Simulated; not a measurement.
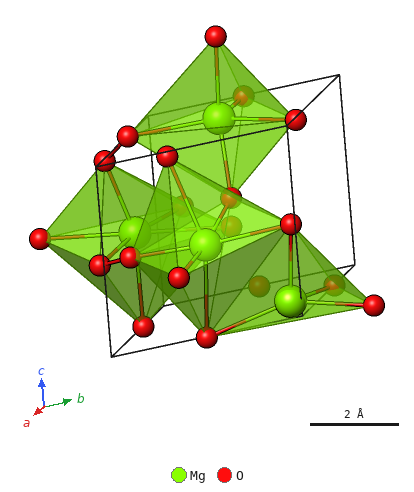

The structure as given in the input (polyhedral view of the cell of the calculation, set on other vectors, seen slightly off an axis; polyhedra are completed across the faces of the cell). An atom can appear more than once, as a periodic image.

Single-point calculation of MgO₂

The run: single-point calculation of MgO₂ (P1, 12 atoms in the cell). Method and program: DFT r2SCAN, scalar-relativistic, plane waves, PAW, no spin polarisation.

The structure derives from a Materials Project entry. It belongs to a series of runs on one base structure; here: all atoms moved at random (sigma 0.22 A a component), cell strained at random (sigma 0.05). Figures and captions count atoms from 1; the log counts them from 0 in places.

Input
```yaml
crystal:
  lattice:
    - [-2.8427827771, -2.1153023767, 3.3744258841]
    - [2.9562203915, -1.8015223713, 3.6450401846]
    - [0.3284602631, 3.4238401619, 3.2482805339]
  atoms:
    - { symbol: Mg, position: [-0.063351306, 0.0833996555, -0.0302752617] }
    - { symbol: Mg, position: [0.5286997046, 0.473342878, -0.0103962907] }
    - { symbol: Mg, position: [0.4786752646, -0.0097740235, 0.3983166676] }
    - { symbol: Mg, position: [0.0211774846, 0.5083952467, 0.4773712919] }
    - { symbol: O, position: [0.4957026286, 0.4165830191, 0.3968292488] }
    - { symbol: O, position: [0.9067427762, 0.9206732486, 0.5141548353] }
    - { symbol: O, position: [0.9639886493, 0.4760063051, 0.9488844869] }
    - { symbol: O, position: [0.3465213239, 0.9563015327, 0.9134050807] }
    - { symbol: O, position: [0.5741164987, 0.6127202853, 0.6261578521] }
    - { symbol: O, position: [0.0651327401, 0.0429458508, 0.6150504148] }
    - { symbol: O, position: [0.1515019962, 0.5015865023, 0.0403521711] }
    - { symbol: O, position: [0.5310922392, 0.0178194994, 0.1101495031] }
basis:
  ecutwfc: 500
kpoints:
  mp_grid: { grid: [6, 6, 6] }
hamiltonian:
  xc: r2scan
scf:
  occupations: { method: gaussian, width: 0.05 }
output:
  forces: true
  stress: true
  eigenvalues: true
```

Launched with:
```bash
dft run input.yaml --threads 1 --pin off --max-ram 2560MiB --backend cpu --events-out ev --progress --plain --runs-dir out
```

Log
```
Engine: dft, x86_64-unknown-linux-gnu
Pseudopotentials: kind: paw
Pseudopotential: Mg, paw, valence charge 10, recommended cutoff 500 eV (meta_gga), Mg.paw
Pseudopotential: O, paw, valence charge 6, recommended cutoff 500 eV (meta_gga), O.paw
Functional definition: r2SCAN
  parameter k0 = 0.174
  parameter k1 = 0.065
  parameter a1 = 4.9479
  exchange = r2scan_x(k0 = k0, k1 = k1, a1 = a1)
  correlation = r2scan_c
Crystal: 12 atoms, lattice volume = 106.045 Å³
Basis set: ecut = 500 eV, 2705 PW (Γ), exchange–correlation on 144×160×144 points (64 copies of the dense FFT grid, shifted against one another)
Bands: 56, of which v1, the nominal top of the filled ones, is band 44 counted from 1 (43 counted from 0)
Symmetry: 1 space group operations
Space group: P1 (ITA 1), of the structure as read, at distance tolerance 4.7e-5 Å
k-points: 112 of 216 (time reversal used)
Non-local potential: Mg, projectors of the file, l = 0: 3, l = 1: 2, l = 2: 1
Non-local potential: O, projectors of the file, l = 0: 2, l = 1: 2, l = 2: 1
PAW form: soft (Blöchl's): semilocal exchange-correlation on the pseudo side does not see the compensation charge
PAW frozen core: Mg, regenerated for the run's functional (the file was generated under x = pbe(κ = 0.804, μ = 0.2195149727645171), c = pbe(β = 0.06672455060314922))
PAW frozen core: O, regenerated for the run's functional (the file was generated under x = pbe(κ = 0.804, μ = 0.2195149727645171), c = pbe(β = 0.06672455060314922))
PAW one-centre angular grid: Mg, 302 points (default); XC on 224 Gauss nodes
PAW one-centre angular grid: O, 302 points (default); XC on 160 Gauss nodes
Initial density: superposition of atomic densities (neutral atoms: chi_scale 0, normalization atom), corrected by the library's trained network
Initial wavefunctions: pseudopotential atomic-orbital guess
Functional: x = r2scan, c = r2scan; τ floored in thin density (d = 2e-4 eV/Å³)
SCF iter   1: F=—  HF=-12237.477141 eV  |F-HF|=—  |Δ(HF+E_count)|=         —  Δρ=2.55e-2  dr2=6.44e-1  dr2_τ=1.14e0  ethr=1.77e-3  ⟨swp⟩=5.9  Hψ=25249  notcnv=0  defer=172
preconditioner: auto → Resta (q_TF=auto, 2.645 Å⁻¹)  ε∞=3.6  [insulator: Δε(μ)=0.373 eV  Ē_g=16.446 eV  σ=0.050 eV  W_gap=1.00  n_scr=26 (ndim 8)  ℏωp=26.5 eV  f_vac=0.014  D(μ)=0.00/eV (n_scr^D=0)  ε∞_Penn≈3.6]
SCF iter   2: F=—  HF=-12237.823518 eV  |F-HF|=—  |Δ(HF+E_count)|=   3.46e-1  Δρ=3.45e-2  dr2=1.28e0  dr2_τ=1.35e-1  ethr=7.32e-4  ⟨swp⟩=2.1  Hψ=10364  notcnv=0  defer=695
preconditioner: auto → LDOS  [metal: Δε(μ)=0.038 eV  Ē_g=16.382 eV  σ=0.050 eV  W_gap=0.40  n_scr=26 (ndim 8)  ℏωp=26.5 eV  f_vac=0.015  D(μ)=1.30/eV (n_scr^D=6)  β→1.0]
SCF iter   3: F=—  HF=-12237.748633 eV  |F-HF|=—  |Δ(HF+E_count)|=   7.49e-2  Δρ=8.07e-3  dr2=5.12e-2  dr2_τ=1.13e-2  ethr=7.32e-4  ⟨swp⟩=2.0  Hψ=6460  notcnv=0  defer=695
SCF iter   4: F=—  HF=-12237.744742 eV  |F-HF|=—  |Δ(HF+E_count)|=   3.89e-3  Δρ=3.46e-3  dr2=1.08e-2  dr2_τ=1.86e-3  ethr=5.82e-5  ⟨swp⟩=2.0  Hψ=9302  notcnv=0  defer=269
automatic band count: iteration 4 solves 52 bands in place of 56: the levels show a gap, and the empty bands left out lie too high to hold charge; the band table lists the bands solved (type scf.n_extra_bands for more)
SCF iter   5: F=—  HF=-12237.743108 eV  |F-HF|=—  |Δ(HF+E_count)|=   1.63e-3  Δρ=9.63e-4  dr2=8.43e-4  dr2_τ=9.20e-5  ethr=1.22e-5  ⟨swp⟩=2.0  Hψ=8272  notcnv=0  defer=157
automatic band count: iteration 5 solves 51 bands in place of 52: the levels show a gap, and the empty bands left out lie too high to hold charge; the band table lists the bands solved (type scf.n_extra_bands for more)
SCF iter   6: F=—  HF=-12237.743099 eV  |F-HF|=—  |Δ(HF+E_count)|=   8.32e-6  Δρ=2.82e-4  dr2=7.16e-5  dr2_τ=6.77e-6  ethr=9.58e-7  ⟨swp⟩=1.9  Hψ=6150  notcnv=0  defer=157
SCF iter   7: F=—  HF=-12237.743101 eV  |F-HF|=—  |Δ(HF+E_count)|=   1.91e-6  Δρ=7.59e-5  dr2=3.76e-6  dr2_τ=4.59e-7  ethr=8.13e-8  ⟨swp⟩=2.1  Hψ=7640  notcnv=0  defer=157
SCF iter   8: F=—  HF=-12237.743102 eV  |F-HF|=—  |Δ(HF+E_count)|=   8.81e-7  Δρ=2.82e-5  dr2=7.09e-7  dr2_τ=6.69e-8  ethr=4.27e-9  ⟨swp⟩=2.0  Hψ=8436  notcnv=0  defer=157
SCF iter   9: F=—  HF=-12237.743102 eV  |F-HF|=—  |Δ(HF+E_count)|=   6.23e-8  Δρ=1.25e-5  dr2=1.37e-7  dr2_τ=1.09e-8  ethr=8.06e-10  ⟨swp⟩=2.0  Hψ=7987  notcnv=0  defer=157
SCF iter  10: F=-12237.743102 eV  HF=-12237.743102 eV  |F-HF|=1.23e-8  |Δ(HF+E_count)|=   2.65e-8  Δρ=4.44e-6  dr2=1.71e-8  dr2_τ=1.31e-9  ethr=1.14e-10  ⟨swp⟩=9.5  Hψ=21359  notcnv=0
SCF 1 converged in 10 iterations: F = -12237.743102 eV  dr2 = 1.71e-8
  greatest PAW one-centre occupation: 1.172 electrons in one spin orbital (limit 2), on the Mg atom at site 2 (counted from 0), in its partial waves of l = 2
```

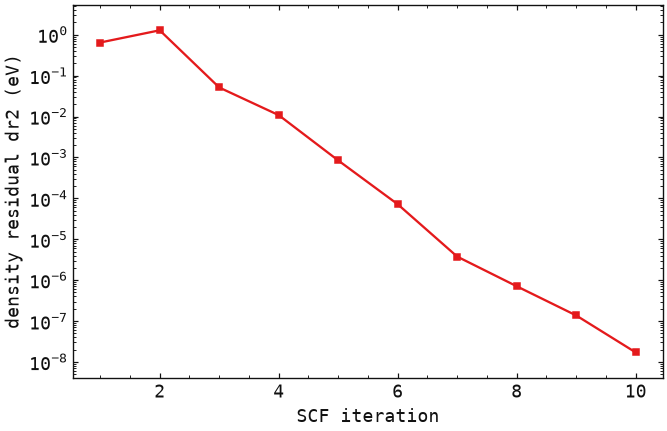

Convergence of the self-consistent field: density residual dr2 against the SCF iteration. The residual falls almost steadily, with no more than small rises.

```
SCF converged after 10 iterations
Free energy (F): -12237.743102 eV
Harris-Foulkes:  -12237.743102 eV  (|F-HF|=1.23e-8)
Internal energy: -12237.743042 eV  (E = F + TS)
E sigma→0 (E₀):  -12237.743072 eV
Entropy (-TS):   -0.000060 eV (-0.005 meV/atom)
Fermi energy:    9.449108 eV
--- Per-component energies (eV) ---
  E_band       = -1368.435127
  E_kinetic    = 1758.477507
  E_local      = -8410.483972  (includes V_loc(G=0)·N_el)
  E_nonlocal   = 776.031146
  E_hartree    = 2959.445887
  E_xc         = -705.394911
  E_vxc        = -1019.093027  (∫ρ·V_xc dr)
  E_paw        = -2462.668824  (= ΣΔE_a)
  E_vpaw       = -458.650030  (= ΣTr[D̂ρ^β])
  E_aug_tail   = 0.008275  (compensation charges beyond the density's cutoff)
  E_vtau       = 66.381630  (kinetic-family band-sum trace: ∫τ·v_τ [+ j·A + Jᵃ·Aᵃ] dr)
  E_ewald      = -6152.797791
  E_core_change = -0.360360  (= ΣΔE_core)
  E_smearing   = -0.000060  (= −TS)
  E_closure    = -0.000000  (closes the sum)
  Σ components = -12237.743102   (vs F -12237.743102, Δ=0.00e0)
--- Forces (eV/Å), atoms counted from 1 ---
  atom   1  Mg    -1.66625736     3.28204266     0.56772168
  atom   2  Mg     1.97325445     2.38348915     2.77416256
  atom   3  Mg     4.84946701    29.22506902    18.13976546
  atom   4  Mg    -0.13495201     0.15070290     0.72527445
  atom   5  O      1.07200965     2.06815013     0.59862451
  atom   6  O     -0.27582994    -0.99335519    -6.07101479
  atom   7  O      7.88342751     2.82386411   -22.56904070
  atom   8  O     -1.37778017    -0.40704214     2.54755801
  atom   9  O     -2.67184419    -4.55489080    -3.37838930
  atom  10  O      0.65169158    -4.59094294     1.72481418
  atom  11  O     -5.43646732    -0.31632862    20.27455641
  atom  12  O     -4.86685541   -29.07075025   -15.33378098
  max |Σ_I F_I| component: 2.51e-4 eV/Å
--- Stress (GPa, compression-positive) ---
       32.498598       3.304007     -13.928220
        3.304094      76.139053      33.538138
      -13.928242      33.537851      75.944976
  P = ⅓ Tr σ = 61.5275 GPa (615.275 kbar)
--- Band table (eV; the first three rows and the last of 112) ---
  k-point 0: bands = ["-69.0041", "-68.8509", "-67.6596", "-67.2085", "-34.2105", "-34.1243", "-34.0774", "-34.0296", "-33.9528", "-33.9019", "-33.0023", "-32.8869", "-32.7999", "-32.7345", "-32.2055", "-32.1612", "-21.2204", "-16.2788", "-13.7337", "-11.6100", "-8.9602", "-8.6705", "-6.9072", "-6.5524", "-1.1872", "-0.4346", "-0.3999", "0.0444", "1.7192", "1.9335", "2.6733", "3.0911", "3.2268", "3.4781", "4.6512", "4.9110", "5.6048", "5.8086", "6.6262", "7.2378", "7.9885", "8.1786", "8.7203", "9.2335", "9.6050", "12.2203", "12.9752", "15.4158", "16.0154", "16.6161", "17.3995"]
  k-point 1: bands = ["-69.0041", "-68.8509", "-67.6596", "-67.2085", "-34.2103", "-34.1240", "-34.0771", "-34.0302", "-33.9530", "-33.9020", "-33.0017", "-32.8870", "-32.8006", "-32.7346", "-32.2055", "-32.1616", "-21.2169", "-16.2705", "-13.7219", "-11.5981", "-8.9772", "-8.6757", "-6.9658", "-6.5811", "-1.1384", "-0.4515", "-0.3934", "0.1543", "1.6925", "1.8550", "2.6449", "3.0899", "3.2261", "3.6245", "4.5260", "4.9170", "5.6525", "5.9021", "6.5699", "7.1742", "7.9568", "8.1176", "8.7125", "9.0747", "9.7274", "12.3405", "13.2310", "15.4137", "16.0491", "16.7124", "17.5097"]
  k-point 2: bands = ["-69.0041", "-68.8509", "-67.6595", "-67.2085", "-34.2099", "-34.1235", "-34.0766", "-34.0317", "-33.9536", "-33.9022", "-33.0004", "-32.8873", "-32.8021", "-32.7348", "-32.2055", "-32.1623", "-21.2098", "-16.2538", "-13.6981", "-11.5740", "-9.0142", "-8.6813", "-7.0839", "-6.6374", "-1.0480", "-0.5153", "-0.3206", "0.4196", "1.4610", "1.7845", "2.6793", "3.0052", "3.2691", "3.8937", "4.2936", "4.9008", "5.8339", "6.1163", "6.4314", "7.0007", "7.8156", "8.0138", "8.7088", "8.8700", "9.8892", "12.5787", "13.8673", "15.3614", "15.9444", "17.0686", "17.3617"]
  k-point 111: bands = ["-69.0041", "-68.8509", "-67.6596", "-67.2085", "-34.2109", "-34.1251", "-34.0786", "-34.0298", "-33.9530", "-33.9026", "-33.0040", "-32.8869", "-32.8001", "-32.7356", "-32.2059", "-32.1614", "-21.1861", "-16.2073", "-13.6251", "-11.5025", "-9.7515", "-8.4950", "-6.8843", "-6.5434", "-0.9822", "-0.7696", "-0.3715", "0.0899", "1.2540", "2.0408", "2.6343", "2.8513", "3.6076", "3.8135", "4.7127", "5.0336", "6.2617", "6.3139", "6.9649", "7.0753", "7.6395", "7.9367", "8.5468", "9.3770", "9.5123", "12.0658", "14.3033", "15.0506", "15.1934", "16.2858", "17.5036"]
```

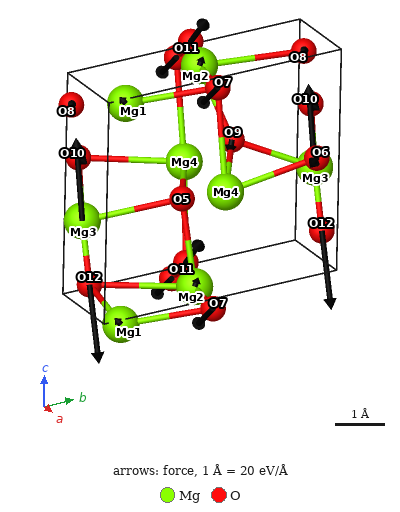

Forces on the atoms as black arrows (ball-and-stick view of the cell of the calculation, seen slightly off an axis; atoms are numbered from 1 in the order of the input); the smallest are left out. The largest act on Mg3 (34.74 eV/Å); O12 (33.23 eV/Å); O7 (24.07 eV/Å); O11 (20.99 eV/Å). The geometry is not a stationary point of this energy.

Key numbers

| quantity | value |
| --- | --- |
| outcome | converged |
| space group (tolerance 0.01 Å) | P1 (1) |
| electrons treated | 88 |
| free energy | −12237.7431 eV |
| Fermi energy | 9.449 eV |
| gap on the k-point mesh | 0.14 eV |
| pressure | 61.53 GPa |
| largest force (length of the vector) | 34.737 eV/Å |
| hardware | 1 thread of Intel Xeon @ 2.50GHz (Skylake/Cascade Lake), 189 GiB of memory available, shared host |
| wall time | 4.2 min |
| peak memory | 0.91 GiB |
